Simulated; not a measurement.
# Run report: NiRu$_{2}$, geometry relaxation (part 1 of 2)

System: NiRu$_{2}$ (Fm-3m, 3 atoms in the cell).
Method: DFT PBE, scalar-relativistic, plane waves, PAW, spin-polarised.

The structure was made by swapping elements on the sites of another compound; it need not be a known phase. It belongs to a series of runs on one base structure; here: Si -> Ru on all its sites, cell and atoms relaxed. Figures and captions count atoms from 1; the log counts them from 0 in places.

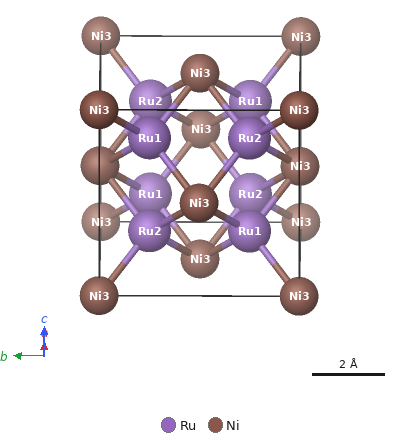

**Figure 1.** The structure as given in the input (ball-and-stick view of the cell 4 times as large as that of the calculation, set on its symmetry axes, seen at an oblique angle; atoms are numbered from 1 in the order of the input). Near neighbours in the crystal (not all of them lie inside the picture): Ru has 4 Ni at 2.43 Å; Ni has 8 Ru at 2.43 Å.

Input
```yaml
crystal:
  lattice:
    - [0.0, 2.8007425547, 2.8007425547]
    - [2.8007425547, 0.0, 2.8007425547]
    - [2.8007425547, 2.8007425547, 0.0]
  atoms:
    - { symbol: Ru, position: [0.25, 0.25, 0.25], spin: 0.2 }
    - { symbol: Ru, position: [0.75, 0.75, 0.75], spin: 0.2 }
    - { symbol: Ni, position: [0.0, 0.0, 0.0] }
basis:
  ecutwfc: 420
kpoints:
  mp_grid: { grid: [14, 14, 14] }
hamiltonian:
  xc: pbe
scf:
  occupations: { method: gaussian, width: 0.1 }
output:
  forces: true
  stress: true
  eigenvalues: true
  populations: true
magnetization:
  spin_polarized: true
relax:
  adjacent_minimum: "off"
  f_tol: 0.01
  max_steps: 60
  cell: { stress_tol: 0.1 }
```

Hardware: 1 thread of Intel Xeon (Sapphire Rapids), 32 GiB of memory available, shared host.

Command:
```bash
dft run input.yaml --threads 1 --pin off --max-ram 2560MiB --backend cpu --events-out ev --progress --plain --runs-dir out
```

What the program printed
```
Engine: dft, x86_64-unknown-linux-gnu
Pseudopotentials: kind: paw
Pseudopotential: Ru, paw, valence charge 16, recommended cutoff 420 eV (normal), Ru.paw
Pseudopotential: Ni, paw, valence charge 18, recommended cutoff 420 eV (normal), Ni.paw
Functional definition: PBE
  parameter kappa = 0.804
  parameter beta = 0.06672455060314922
  exchange = pbe_x(kappa = kappa, mu = beta*pi^2/3)
  correlation = pbe_c(beta = beta)
Crystal: 3 atoms, lattice volume = 43.939 Å³
Basis set: ecut = 420 eV, 869 PW (Γ), exchange–correlation on 54×54×54 points (8 copies of the dense FFT grid, shifted against one another)
Bands: 31, of which v1, the nominal top of the filled ones, is band 25 counted from 1 (24 counted from 0)
Symmetry: 48 space group operations
Space group: Fm-3m (ITA 225), of the structure as read, at distance tolerance 3.5e-5 Å
Magnetic group: BNS 225.116 (UNI 1618), of the structure as read, at distance tolerance 3.5e-5 Å
k-points: 104 of 2744
Non-local potential: Ru, projectors of the file, l = 0: 3, l = 1: 2, l = 2: 2, l = 3: 1
Non-local potential: Ni, projectors of the file, l = 0: 3, l = 1: 2, l = 2: 3, l = 3: 1
PAW form: soft (Blöchl's): semilocal exchange-correlation on the pseudo side does not see the compensation charge
PAW one-centre angular grid: Ru, 590 points (default); XC on 64 Gauss nodes
PAW one-centre angular grid: Ni, 590 points (default); XC on 64 Gauss nodes
Initial density: superposition of atomic densities (chi_scale 0.1, normalization cell)
Starting moments: Σ|m| = 0.4 μB on 2 of 3 sites
Initial wavefunctions: pseudopotential atomic-orbital guess
Functional: x = pbe(κ = 0.804, μ = 0.2195149727645171), c = pbe(β = 0.06672455060314922)
SCF iter   1: F=—  HF=-17595.538571 eV  |F-HF|=—  |Δ(HF+E_count)|=         —  Δρ=5.36e-2 (↑5.36e-2 ↓5.18e-2)  dr2=5.52e0  dr2_m=2.76e-3  M=0.322 μB ∫|m|=0.328 μB  β_m=0.30  ethr=3.10e-3  ⟨swp⟩=5.1  Hψ=21499  notcnv=0
Mixer restart at iter 1: flushing history
preconditioner: auto → Kerker (q_TF=auto, 2.788 Å⁻¹)  [metal: Δε(μ)=0.003 eV  Ē_g=5.817 eV  σ=0.100 eV  W_gap=0.02  n_scr=14 (ndim 8)  ℏωp=28.6 eV  f_vac=0.000  D(μ)=5.67/eV (n_scr^D=64)]
spin=Collinear: Kerker preconditioning applied to the charge; magnetization (m = ρ↑ − ρ↓) channel mixes plain (no charge-response kernel on spin).
SCF iter   2: F=—  HF=-17594.569107 eV  |F-HF|=—  |Δ(HF+E_count)|=   9.69e-1  Δρ=3.68e-2 (↑3.68e-2 ↓3.50e-2)  dr2=2.90e0  dr2_m=1.48e-3  M=0.310 μB ∫|m|=0.315 μB  β_m=0.59  ethr=3.10e-3  ⟨swp⟩=2.3  Hψ=10554  notcnv=0  defer=251
SCF iter   3: F=—  HF=-17594.972367 eV  |F-HF|=—  |Δ(HF+E_count)|=   4.03e-1  Δρ=2.47e-2 (↑2.38e-2 ↓2.47e-2)  dr2=4.36e-1  dr2_m=3.61e-4  M=0.264 μB ∫|m|=0.270 μB  β_m=0.50  ethr=3.10e-3  ⟨swp⟩=3.1  Hψ=12134  notcnv=0  defer=255
SCF iter   4: F=—  HF=-17594.811311 eV  |F-HF|=—  |Δ(HF+E_count)|=   1.61e-1  Δρ=1.10e-2 (↑1.10e-2 ↓1.08e-2)  dr2=2.53e-1  dr2_m=3.14e-4  M=0.250 μB ∫|m|=0.255 μB  β_m=0.57  ethr=8.73e-4  ⟨swp⟩=2.1  Hψ=13713  notcnv=0  defer=239
SCF iter   5: F=—  HF=-17594.801111 eV  |F-HF|=—  |Δ(HF+E_count)|=         —  Δρ=4.38e-3 (↑3.90e-3 ↓4.38e-3)  dr2=1.64e-2  dr2_m=4.40e-3  M=0.105 μB ∫|m|=0.111 μB  β_m=0.57  ethr=5.05e-4  ⟨swp⟩=2.1  Hψ=9508  notcnv=0  defer=239
Mixer restart at iter 5: flushing history
SCF iter   6: F=—  HF=-17594.800138 eV  |F-HF|=—  |Δ(HF+E_count)|=   9.73e-4  Δρ=3.23e-3 (↑2.99e-3 ↓3.23e-3)  dr2=7.03e-3  dr2_m=1.97e-3  M=0.073 μB ∫|m|=0.078 μB  β_m=0.78  ethr=3.28e-5  ⟨swp⟩=1.0  Hψ=7858  notcnv=0  defer=235
SCF iter   7: F=—  HF=-17594.803483 eV  |F-HF|=—  |Δ(HF+E_count)|=   3.34e-3  Δρ=3.13e-3 (↑2.70e-3 ↓3.13e-3)  dr2=1.03e-2  dr2_m=4.81e-4  M=0.037 μB ∫|m|=0.040 μB  β_m=0.64  ethr=1.41e-5  ⟨swp⟩=2.0  Hψ=12538  notcnv=0  defer=236
SCF iter   8: F=—  HF=-17594.801026 eV  |F-HF|=—  |Δ(HF+E_count)|=   2.46e-3  Δρ=1.07e-3 (↑1.07e-3 ↓9.26e-4)  dr2=1.38e-3  dr2_m=4.94e-5  M=0.015 μB ∫|m|=0.016 μB  β_m=0.71  ethr=1.41e-5  ⟨swp⟩=2.0  Hψ=9663  notcnv=0  defer=235
SCF iter   9: F=—  HF=-17594.801013 eV  |F-HF|=—  |Δ(HF+E_count)|=   1.31e-5  Δρ=3.99e-4 (↑3.04e-4 ↓3.99e-4)  dr2=1.49e-4  dr2_m=1.25e-5  M=0.007 μB ∫|m|=0.008 μB  β_m=0.85  ethr=2.77e-6  ⟨swp⟩=2.0  Hψ=8712  notcnv=0  defer=235
SCF iter  10: F=—  HF=-17594.801020 eV  |F-HF|=—  |Δ(HF+E_count)|=   7.36e-6  Δρ=2.15e-4 (↑2.01e-4 ↓2.15e-4)  dr2=5.55e-5  dr2_m=2.18e-6  M=0.003 μB ∫|m|=0.003 μB  β_m=0.84  ethr=2.99e-7  ⟨swp⟩=1.2  Hψ=6533  notcnv=0  defer=234
SCF iter  11: F=—  HF=-17594.801025 eV  |F-HF|=—  |Δ(HF+E_count)|=   4.77e-6  Δρ=3.34e-5 (↑3.34e-5 ↓2.93e-5)  dr2=2.06e-6  dr2_m=3.65e-8  M=0.000 μB ∫|m|=0.000 μB  β_m=0.92  ethr=1.11e-7  ⟨swp⟩=2.1  Hψ=8581  notcnv=0  defer=234
SCF iter  12: F=—  HF=-17594.801026 eV  |F-HF|=—  |Δ(HF+E_count)|=   7.91e-7  Δρ=1.72e-5 (↑1.72e-5 ↓1.69e-5)  dr2=3.90e-7  dr2_m=6.37e-9  M=-0.000 μB ∫|m|=0.000 μB  β_m=0.96  ethr=4.12e-9  ⟨swp⟩=2.1  Hψ=9808  notcnv=0  defer=234
SCF iter  13: F=—  HF=-17594.801026 eV  |F-HF|=—  |Δ(HF+E_count)|=   1.06e-7  Δρ=6.50e-6 (↑6.50e-6 ↓4.13e-6)  dr2=3.57e-8  dr2_m=2.33e-9  M=-0.000 μB ∫|m|=0.000 μB  β_m=0.98  ethr=7.81e-10  ⟨swp⟩=2.0  Hψ=9679  notcnv=0  defer=234
SCF iter  14: F=—  HF=-17594.801026 eV  |F-HF|=—  |Δ(HF+E_count)|=  5.97e-10  Δρ=8.35e-7 (↑8.35e-7 ↓8.30e-7)  dr2=6.46e-10  dr2_m=1.76e-10  M=-0.000 μB ∫|m|=0.000 μB  β_m=0.99  ethr=7.13e-11  ⟨swp⟩=2.0  Hψ=8993  notcnv=0  defer=234
SCF iter  15: F=-17594.801026 eV  HF=-17594.801026 eV  |F-HF|=1.82e-9  |Δ(HF+E_count)|=  1.13e-10  Δρ=1.12e-6 (↑1.12e-6 ↓1.12e-6)  dr2=2.00e-9  dr2_m=2.54e-12  M=-0.000 μB ∫|m|=0.000 μB  ethr=1.29e-12  ⟨swp⟩=6.4  Hψ=21772  notcnv=0
WARN: the starting moments were not kept: the SCF closed with an absolute magnetisation of 8.2e-6 μB, where they sum to 0.4 μB in size (2 sites). That is at most 0.1 of that sum. Measured as dr2_m measures the in/out step, that magnetisation stands 1.6e-11 eV from none, at or under the dr2_threshold of 1.0e-7 eV: it is no larger than a step whose dr2_m would equal this threshold. The system may hold no moment; this SCF shows only that its start led to no more than that. To try another start: raise the starting moments (crystal.atoms[].spin, magnetization.per_species, magnetization.initial_magnetization, or on a non-collinear deck that types none of these the spinor_matrix: blocks that start its atoms; where the total moment is fixed, keep their sum and leave initial_magnetization as it is; typed ones take the place of any that the run laid by itself, positive ones on a crystal's lanthanoids without a Hubbard term where scf.initial_density.shell_occupations: [] is typed) or, if the notice of its spin-set hold's release reads "site moments contracting" or "site moments show no strong build", lengthen the hold (scf.mixing.spin_hold: { on: { confirm: 4 } }). Each may lead to a state that holds a moment. A second SCF, from the converged charge density, with the starting moments and any scf.initial_density.shell_occupations laid on it anew, would have followed, and was not run: the deck does not ask for one (magnetization.retry_lost_moments is false, the default). To let it run, set magnetization.retry_lost_moments: true and run the deck again, where that key's refused combinations let it; where memory then withholds it, that run's warning says so.
SCF 1 converged in 15 iterations: F = -17594.801026 eV  dr2 = 2.00e-9
  greatest PAW one-centre occupation: 1.000 electrons in one spin orbital (limit 2), on the Ni atom at site 2 (counted from 0), in its partial waves of l = 1
relax step   1: F+E_penalty+E_count = -17594.80102564 eV  Δ(F+E_penalty+E_count) = +0.000e0 eV  max|allowed force component| = 1.542e-17 eV/Å  Δτ_max = 0.0000 Å  P = +0.233 GPa  Ω = 43.939 Å³  (15 SCF iters, dr2 threshold 1.00e-7 eV, accepted)
Crystal: 3 atoms, lattice volume = 43.991 Å³
Initial density: handed on by an earlier stage of this run
Starting moments: Σ|m| = 0.4 μB on 2 of 3 sites; this step starts from the density that it was given
Initial wavefunctions: those handed on with the density
iter 1 solved again at ethr=3.00e-8 eV; its pass at ethr=3.10e-3 eV (dr2=1.50e-5 eV) is discarded
SCF iter   1: F=—  HF=-17594.801034 eV  |F-HF|=—  |Δ(HF+E_count)|=         —  Δρ=1.10e-4 (↑1.06e-4 ↓1.10e-4)  dr2=1.62e-5  dr2_m=9.29e-9  M=-0.000 μB ∫|m|=0.000 μB  β_m=0.65  ethr=3.00e-8  ⟨swp⟩=2.0  Hψ=27510  notcnv=0
preconditioner: auto → none  [metal: Δε(μ)=0.002 eV  Ē_g=5.679 eV  σ=0.100 eV  W_gap=0.01  n_scr=0 (ndim 8)  ℏωp=28.5 eV  f_vac=0.006  D(μ)=4.89/eV (n_scr^D=64)]
SCF iter   2: F=—  HF=-17594.801035 eV  |F-HF|=—  |Δ(HF+E_count)|=   8.13e-7  Δρ=1.14e-4 (↑1.14e-4 ↓1.14e-4)  dr2=1.43e-5  dr2_m=4.09e-9  M=-0.000 μB ∫|m|=0.000 μB  β_m=0.33  ethr=3.00e-8  ⟨swp⟩=2.0  Hψ=11571  notcnv=0
SCF iter   3: F=—  HF=-17594.801031 eV  |F-HF|=—  |Δ(HF+E_count)|=   3.48e-6  Δρ=2.31e-5 (↑2.31e-5 ↓2.23e-5)  dr2=4.11e-7  dr2_m=2.98e-9  M=-0.000 μB ∫|m|=0.000 μB  β_m=0.35  ethr=2.86e-8  ⟨swp⟩=2.0  Hψ=8987  notcnv=0
SCF iter   4: F=—  HF=-17594.801034 eV  |F-HF|=—  |Δ(HF+E_count)|=   2.43e-6  Δρ=1.37e-5 (↑1.37e-5 ↓1.36e-5)  dr2=2.02e-7  dr2_m=2.92e-9  M=-0.000 μB ∫|m|=0.000 μB  β_m=0.43  ethr=8.23e-10  ⟨swp⟩=2.6  Hψ=9480  notcnv=0
SCF iter   5: F=—  HF=-17594.801037 eV  |F-HF|=—  |Δ(HF+E_count)|=   2.75e-6  Δρ=1.25e-5 (↑1.09e-5 ↓1.25e-5)  dr2=1.68e-7  dr2_m=2.34e-9  M=-0.000 μB ∫|m|=0.000 μB  β_m=0.71  ethr=4.04e-10  ⟨swp⟩=2.1  Hψ=9448  notcnv=0
SCF iter   6: F=—  HF=-17594.801039 eV  |F-HF|=—  |Δ(HF+E_count)|=   2.44e-6  Δρ=2.84e-6 (↑2.17e-6 ↓2.84e-6)  dr2=8.86e-9  dr2_m=1.31e-10  M=-0.000 μB ∫|m|=0.000 μB  β_m=0.79  ethr=3.36e-10  ⟨swp⟩=2.0  Hψ=11713  notcnv=0
SCF iter   7: F=-17594.801039 eV  HF=-17594.801039 eV  |F-HF|=1.11e-7  |Δ(HF+E_count)|=   7.80e-8  Δρ=8.23e-6 (↑8.09e-6 ↓8.23e-6)  dr2=1.18e-7  dr2_m=3.97e-12  M=-0.000 μB ∫|m|=0.000 μB  ethr=1.77e-11  ⟨swp⟩=2.0  Hψ=21210  notcnv=0
the starting moments were not kept: the SCF closed with an absolute magnetisation of 3.0e-6 μB, where they sum to 0.4 μB in size (2 sites). That is at most 0.1 of that sum. Measured as dr2_m measures the in/out step, that magnetisation stands 5.1e-12 eV from none, at or under the dr2_threshold of 1.4e-7 eV: it is no larger than a step whose dr2_m would equal this threshold.
SCF 2 converged in 7 iterations: F = -17594.801039 eV  dr2 = 1.18e-7
relax step   2: F+E_penalty+E_count = -17594.80103900 eV  Δ(F+E_penalty+E_count) = -1.337e-5 eV  max|allowed force component| = 6.168e-17 eV/Å  Δτ_max = 0.0000 Å  P = -0.023 GPa  Ω = 43.991 Å³  energy of the carried Pulay correction = -2.100e-5 eV  (7 SCF iters, dr2 threshold 1.36e-7 eV, accepted)
Initial wavefunctions: pseudopotential atomic-orbital guess (no wavefunctions were taken with the density)
iter 1 solved again at ethr=5.87e-8 eV; its pass at ethr=3.10e-3 eV (dr2=2.94e-5 eV) is discarded
```

Timing: the PBE cell relaxation behind this (3 atoms in its input) took 40 s of wall time on one thread of Intel Xeon Platinum 8488C (Sapphire Rapids). The machine was shared, so the time is rough. The program was a development build.
